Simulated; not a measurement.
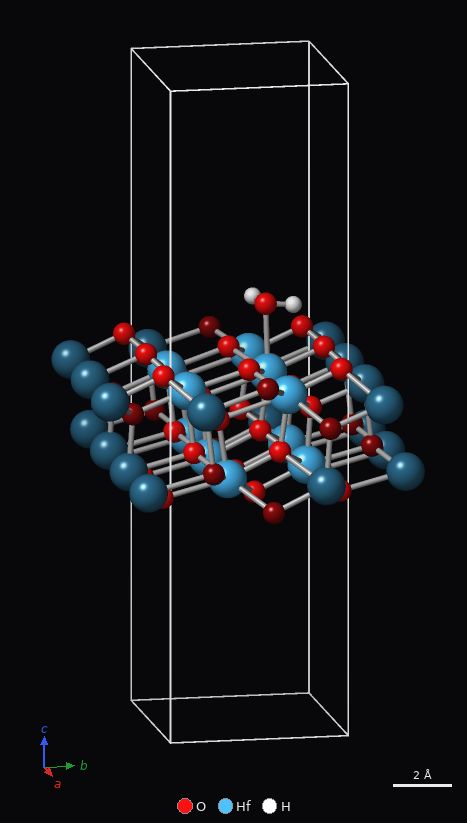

View slightly off an axis, drawn as a ball-and-stick model. The outline marks the simulation cell. Bonded neighbours in the next cells are drawn too, in fainter colours. Cell: a = 7.175 Å, b = 6.327 Å, c = 23.281 Å, α = 90.00°, β = 90.00°, γ = 90.00°.

What is this?

Chemical formula Hf8H2O17. With Z = 1, the cell contains 8 Hf, 2 H, 17 O.

Origin of the cell: a structure based on an entry of the Materials Project, from which, or from its relaxed cell, a slab was cut and an adsorbate added. The atoms were relaxed in a fixed cell with DFT PBE+D3(BJ), scalar-relativistic, plane waves, PAW, but for twelve held in place.

Some atoms or directions were held in place while the rest relaxed, and force components of up to 1.8 eV/Å remain.

Cost: the PBE+D3(BJ) relaxation behind this (27 atoms in its input) needed 15 min of wall time on 4 threads of Arm Neoverse V2, with a peak memory of 3 GiB. The host was shared with other jobs. The program was a development build.
